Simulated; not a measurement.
# TaAl3: energies, forces and stress near the listed structure

A set of self-consistent runs on TaAl3 under random distortions, further strains and shifts, swapped elements, distortions that keep the symmetry, to map its energy surface near the listed cell.

Method: DFT PBE, scalar-relativistic, plane waves, PAW.

1 further run of the same task is left out (set aside as unsound or not needed).

## Step 1: Starting point

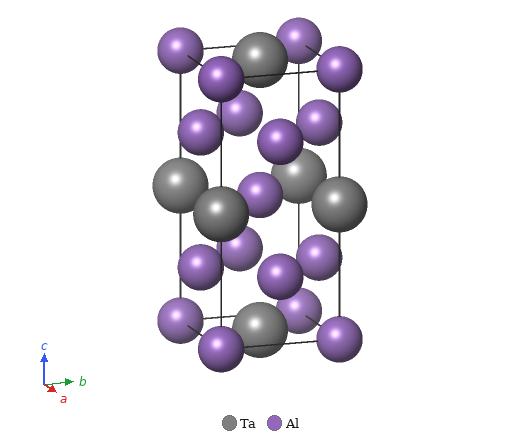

The starting structure, seen slightly off an axis (tantalum grey, aluminium purple). Atoms on the faces are drawn again on the opposite ones. The cell drawn here is the conventional one.

Structure file:

```cif
data_structure
_symmetry_space_group_name_H-M 'I4/mmm'
_symmetry_Int_Tables_number 139
_cell_length_a 3.8412
_cell_length_b 3.8412
_cell_length_c 8.5402
_cell_angle_alpha 90.000
_cell_angle_beta 90.000
_cell_angle_gamma 90.000
_cell_volume 126.01
loop_
_atom_site_label
_atom_site_type_symbol
_atom_site_symmetry_multiplicity
_atom_site_Wyckoff_symbol
_atom_site_fract_x
_atom_site_fract_y
_atom_site_fract_z
_atom_site_occupancy
Ta1 Ta 2 b 0.50000 0.50000 0.00000 1
Al1 Al 2 a 0.00000 0.00000 0.00000 1
Al2 Al 4 d 0.00000 0.50000 0.25000 1
```

The structure comes from the Crystallography Open Database.

## Step 2: Random moves and strain, cell strained

Against the listed cell: strain xx, yy, zz, yz, xz, xy = -0.4, +0.7, +1.8, +0.0, +3.0, +0.8 %; atoms moved by 0.06 Å root mean square, at most 0.07 Å.

Contents of input.yaml:

```yaml
crystal:
  lattice:
    - [-1.769910744, 1.917246772, 4.289758321]
    - [2.026116744, -1.92015044, 4.406300329]
    - [1.801178112, 1.951417808, -4.291064329]
  atoms:
    - { symbol: Ta, position: [0.4897634763, 0.4855122006, -0.0152374258] }
    - { symbol: Al, position: [0.0022757553, 0.0090288533, -0.0012548162] }
    - { symbol: Al, position: [0.744252773, 0.2410818889, 0.4988284911] }
    - { symbol: Al, position: [0.263705392, 0.7643770571, 0.5176611476] }
basis:
  ecutwfc: 420
kpoints:
  mp_grid: { grid: [10, 10, 14] }
hamiltonian:
  xc: pbe
scf:
  occupations: { method: gaussian, width: 0.1 }
output:
  forces: true
  stress: true
  eigenvalues: true
```

The run is started by

```sh
dft run input.yaml --threads 1 --pin off --max-ram 1331MiB --backend cpu --events-out ev --progress --plain --runs-dir out
```

Log (excerpt; [...] marks lines left out):

```text
Warning: RAYON_NUM_THREADS=1 ignored (pool sized by the plan → 1); use --threads N
[...]
Pseudopotentials: kind: paw
Pseudopotential: Ta, paw, valence charge 13, recommended cutoff 420 eV (normal), Ta.paw
Pseudopotential: Al, paw, valence charge 3, recommended cutoff 420 eV (normal), Al.paw
Functional definition: PBE
[...]
Crystal: 4 atoms, lattice volume = 64.318 Å³
Basis set: ecut = 420 eV, 1269 PW (Γ), exchange–correlation on 72×72×72 points (8 copies of the dense FFT grid, shifted against one another)
Bands: 15, of which v1, the nominal top of the filled ones, is band 11 counted from 1 (10 counted from 0)
Symmetry: 1 space group operations
Space group: P1 (ITA 1), of the structure as read, at distance tolerance 4.0e-5 Å
k-points: 704 of 1400 (time reversal used)
[...]
SCF iter   1: F=—  HF=-11545.868665 eV  |F-HF|=—  |Δ(HF+E_count)|=         —  Δρ=2.08e-3  dr2=2.04e-3  ethr=1.77e-3  ⟨swp⟩=5.6  Hψ=62967  notcnv=0
[...]
SCF iter   6: F=-11545.868942 eV  HF=-11545.868942 eV  |F-HF|=1.60e-10  |Δ(HF+E_count)|=  4.17e-10  Δρ=8.01e-7  dr2=4.25e-10  ethr=5.52e-11  ⟨swp⟩=1.9  Hψ=33344  notcnv=0
[...]
SCF converged after 6 iterations
Free energy (F): -11545.868942 eV
[...]
E sigma→0 (E₀):  -11545.867021 eV
Entropy (-TS):   -0.003842 eV (-0.960 meV/atom)
Fermi energy:    11.541701 eV
[...]
--- Forces (eV/Å), atoms counted from 1 ---
  atom   1  Ta     0.59799684     0.14962818     0.17996812
  atom   2  Al    -0.33329177     0.04447542    -0.19672430
  atom   3  Al     0.21647808     0.03527908     0.35571282
  atom   4  Al    -0.48118393    -0.22938370    -0.33895529
[...]
--- Stress (GPa, compression-positive) ---
        1.926967      -1.994141      -6.279591
       -1.994141      -0.021024       0.304816
       -6.279591       0.304816      -2.456775
  P = ⅓ Tr σ = -0.1836 GPa (-1.836 kbar)
--- Band table (eV; the first three rows and the last of 704) ---
  k-point 0: bands = ["-56.1667", "-22.7849", "-22.7704", "-22.6041", "0.7179", "7.4160", "8.4539", "8.7549", "9.3506", "9.4461", "11.7036", "12.6359", "12.7333", "13.2681", "13.8138"]
[...]
```

Run time: 1.7 min. Hardware: 1 thread of Arm Neoverse N1, shared host; peak memory 0.95 GiB.

## Step 3: One element swapped, cell strained: Ta → Au, first probe

The change: Au takes all sites of Ta, and lengths are scaled by 0.962 as a first guess of the size; strain xx, yy, zz, yz, xz, xy = -5.4, -5.4, +0.6, +0.0, +0.0, +0.0 %.

Contents of input.yaml:

```yaml
crystal:
  lattice:
    - [-1.7468679435, 1.7468679435, 4.130238795]
    - [1.7468679435, -1.7468679435, 4.130238795]
    - [1.7468679435, 1.7468679435, -4.130238795]
  atoms:
    - { symbol: Au, position: [0.5, 0.5, 0.0] }
    - { symbol: Al, position: [0.0, 0.0, 0.0] }
    - { symbol: Al, position: [0.75, 0.25, 0.5] }
    - { symbol: Al, position: [0.25, 0.75, 0.5] }
basis:
  ecutwfc: 420
kpoints:
  mp_grid: { grid: [8, 8, 8] }
hamiltonian:
  xc: pbe
scf:
  occupations: { method: gaussian, width: 0.1 }
output:
  forces: true
  stress: true
  eigenvalues: true
```

The run is started by

```sh
dft run input.yaml --threads 1 --pin off --max-ram 1331MiB --backend cpu --events-out ev --progress --plain --runs-dir out
```

Log (excerpt; [...] marks lines left out):

```text
Warning: RAYON_NUM_THREADS=1 ignored (pool sized by the plan → 1); use --threads N
[...]
[... 1 set-up line as earlier in the session ...]
Pseudopotential: Au, paw, valence charge 19, recommended cutoff 420 eV (normal), Au.paw
[... 2 set-up lines as earlier in the session ...]
[...]
Crystal: 4 atoms, lattice volume = 50.414 Å³
Basis set: ecut = 420 eV, 989 PW (Γ), exchange–correlation on 72×72×72 points (8 copies of the dense FFT grid, shifted against one another)
Bands: 18, of which v1, the nominal top of the filled ones, is band 14 counted from 1 (13 counted from 0)
Symmetry: 16 space group operations
Space group: I4/mmm (ITA 139), of the structure as read, at distance tolerance 3.7e-5 Å
k-points: 59 of 512
[...]
SCF iter   1: F=—  HF=-14759.689405 eV  |F-HF|=—  |Δ(HF+E_count)|=         —  Δρ=4.49e-3  dr2=1.26e-2  ethr=1.77e-3  ⟨swp⟩=6.1  Hψ=5800  notcnv=0
[...]
SCF converged after 6 iterations
Free energy (F): -14759.686421 eV
[...]
E sigma→0 (E₀):  -14759.680511 eV
Entropy (-TS):   -0.011821 eV (-2.955 meV/atom)
Fermi energy:    16.351982 eV
[...]
--- Forces (eV/Å), atoms counted from 1 ---
  atom   1  Au     0.00000000     0.00000000    -0.00000000
  atom   2  Al     0.00000000     0.00000000    -0.00000000
  atom   3  Al    -0.00000000     0.00000000     0.00000000
  atom   4  Al     0.00000000     0.00000000     0.00000000
[...]
--- Stress (GPa, compression-positive) ---
       64.466942       0.000000       0.000000
        0.000000      64.466942       0.000000
        0.000000       0.000000      36.009182
  P = ⅓ Tr σ = 54.9810 GPa (549.810 kbar)
--- Band table (eV; the first three rows and the last of 59) ---
  k-point 0: bands = ["-91.5170", "-42.9987", "-42.9987", "-42.9096", "2.6950", "7.9856", "8.2226", "9.2864", "9.2864", "9.5164", "11.2361", "15.0753", "16.6584", "16.6584", "16.9066", "17.5352", "17.5352", "19.1425"]
[...]
```

Wall time 6.3 s (1 thread of Arm Neoverse N1, shared host); peak memory 0.36 GiB.

## Step 4: One element swapped, cell strained: Ta → Au

Changes to input.yaml since step 3:

```diff
@@ -13,3 +13,3 @@
 kpoints:
-  mp_grid: { grid: [8, 8, 8] }
+  mp_grid: { grid: [16, 16, 16] }
 hamiltonian:
```

The run is started by

```sh
dft run input.yaml --threads 1 --pin off --max-ram 1331MiB --backend cpu --events-out ev --progress --plain --runs-dir out
```

Log (excerpt; [...] marks lines left out):

```text
Warning: RAYON_NUM_THREADS=1 ignored (pool sized by the plan → 1); use --threads N
[...]
[... 4 set-up lines as earlier in the session ...]
[...]
Crystal: 4 atoms, lattice volume = 50.414 Å³
Basis set: ecut = 420 eV, 989 PW (Γ), exchange–correlation on 72×72×72 points (8 copies of the dense FFT grid, shifted against one another)
Bands: 18, of which v1, the nominal top of the filled ones, is band 14 counted from 1 (13 counted from 0)
[... 2 set-up lines as earlier in the session ...]
k-points: 349 of 4096
[...]
SCF iter   1: F=—  HF=-14759.702757 eV  |F-HF|=—  |Δ(HF+E_count)|=         —  Δρ=4.44e-3  dr2=1.27e-2  ethr=1.77e-3  ⟨swp⟩=6.2  Hψ=34540  notcnv=0
[...]
SCF converged after 6 iterations
Free energy (F): -14759.699758 eV
[...]
E sigma→0 (E₀):  -14759.695584 eV
Entropy (-TS):   -0.008349 eV (-2.087 meV/atom)
Fermi energy:    16.382418 eV
[...]
--- Forces (eV/Å), atoms counted from 1 ---
  atom   1  Au     0.00000000     0.00000000     0.00000000
  atom   2  Al     0.00000000     0.00000000    -0.00000000
  atom   3  Al     0.00000000    -0.00000000     0.00000000
  atom   4  Al     0.00000000     0.00000000     0.00000000
[...]
--- Stress (GPa, compression-positive) ---
       64.695180       0.000000       0.000000
        0.000000      64.695180       0.000000
        0.000000       0.000000      35.544236
  P = ⅓ Tr σ = 54.9782 GPa (549.782 kbar)
--- Band table (eV; the first three rows and the last of 349) ---
  k-point 0: bands = ["-91.5205", "-43.0012", "-43.0012", "-42.9151", "2.6951", "7.9827", "8.2204", "9.2837", "9.2837", "9.5152", "11.2368", "15.0733", "16.6595", "16.6595", "16.9059", "17.5348", "17.5348", "19.1427"]
[...]
```

Wall time 32 s (1 thread of Arm Neoverse N1, shared host); peak memory 0.53 GiB.

## Step 5: A further run, with the input changed

Changes to input.yaml since step 4:

```diff
@@ -16,7 +16,9 @@
   xc: pbe
+  hubbard: { sites: [{ species: Au, l: d, u_eff: 40.0 }] }
 scf:
   occupations: { method: gaussian, width: 0.1 }
+  max_iter: 60
 output:
   forces: true
+  eigenvalues: true
   stress: true
-  eigenvalues: true
```

The run is started by

```sh
dft run input.yaml --threads 1 --pin off --max-ram 1331MiB --backend cpu --events-out ev --progress --plain --runs-dir out
```

Log (excerpt; [...] marks lines left out):

```text
Warning: RAYON_NUM_THREADS=1 ignored (pool sized by the plan → 1); use --threads N
Au: projections on atomic orbitals take those of the free atom [Kr 4d10 4f14] 5s2 5p6 5d10 6s1, of charge +0.00 (hamiltonian.pseudopotentials.projection_atoms); the dataset's partial waves leave at most 9.9e-5 of an orbital's norm unspanned inside its sphere
Al: projections on atomic orbitals take those of the free atom [Ne] 3s2 3p1, of charge +0.00 (hamiltonian.pseudopotentials.projection_atoms); the dataset's partial waves leave at most 3.3e-8 of an orbital's norm unspanned inside its sphere
[...]
[... 4 set-up lines as earlier in the session ...]
[...]
Crystal: 4 atoms, lattice volume = 50.414 Å³
[...]
SCF converged after 7 iterations
Free energy (F): -14754.822599 eV
[...]
E sigma→0 (E₀):  -14754.819655 eV
Entropy (-TS):   -0.005889 eV (-1.472 meV/atom)
Fermi energy:    15.887006 eV
[...]
--- Forces (eV/Å), atoms counted from 1 ---
  atom   1  Au     0.00000000     0.00000000     0.00000000
  atom   2  Al     0.00000000     0.00000000    -0.00000000
  atom   3  Al     0.00000000     0.00000000     0.00000000
  atom   4  Al     0.00000000    -0.00000000     0.00000000
[...]
--- Stress (GPa, compression-positive) ---
       77.251167       0.000000       0.000000
        0.000000      77.251167      -0.000000
        0.000000      -0.000000      53.480522
  P = ⅓ Tr σ = 69.3276 GPa (693.276 kbar)
--- Band table (eV; the first three rows and the last of 349) ---
  k-point 0: bands = ["-87.7392", "-39.5396", "-39.5396", "-39.4227", "-8.5999", "-7.9524", "-7.3815", "-7.1906", "-7.1906", "2.6890", "11.1127", "14.2159", "16.6690", "16.6690", "16.7127", "16.7127", "16.8260", "18.9238"]
[...]
Occupation matrices written to <dir>
```

It took 50 s on 1 thread of Arm Neoverse N1, shared host; peak memory 0.76 GiB.

## Step 6: Checking the result

The program finished normally, with warnings (filled band counts differ across k points). Convergence says nothing about whether the input makes sense.

In the input, hamiltonian.hubbard.sites is [{species: Au, l: d, u_eff: 40.0}]. The U is far outside the few eV that correlated shells need; it reshapes the shell's occupations.

To undo it: delete hamiltonian.hubbard.sites.

```
    run     ending                                        energy change  pressure (GPa)  gap (eV)  force (eV/Å)  cycles  time
 step 4  converged                                                    0            55.0      0.00          0.00       6  32 s
altered  converged  +1.22 eV/atom (U changed: no physical gain or loss)            69.3      0.00          0.00       7  50 s
```

Changing the Hubbard U moves the energy by +1.22 eV/atom, and the pressure goes from 55.0 to 69.3 GPa. The U term adds an energy of its own, so the shift says nothing about which run is better. Cost: 7 SCF cycles against 6, 50 s against 32 s.

(Continued in part 2 of 2.)
